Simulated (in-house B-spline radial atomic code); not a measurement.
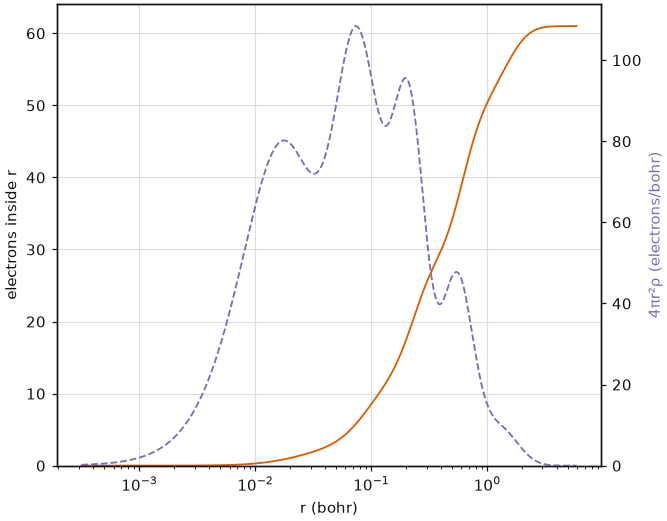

System: the Eu²⁺ ion, configuration [Xe] 4f7 (high spin). The calculation used an in-house B-spline radial code at this level: non-relativistic LC-wPBE, spin-polarised, spherical density, exact exchange averaged over the configuration, point nucleus, basis-set limit.

The plot shows the number of electrons inside radius r (solid) and the radial density 4πr²ρ (dashed).

> What does the plot show?

The count levels off at 61 electrons. Half of them lie within 0.416 bohr, 90 % within 1.40 bohr and 99 % within 2.54 bohr. The radial density has minima at 0.032, 0.13 and 0.39 bohr, where the count stands at 2.0, 11.4 and 29.5; these part the shells that the density resolves.

Run time: the run behind this took 3.5 s of wall time on one thread (processor not recorded).
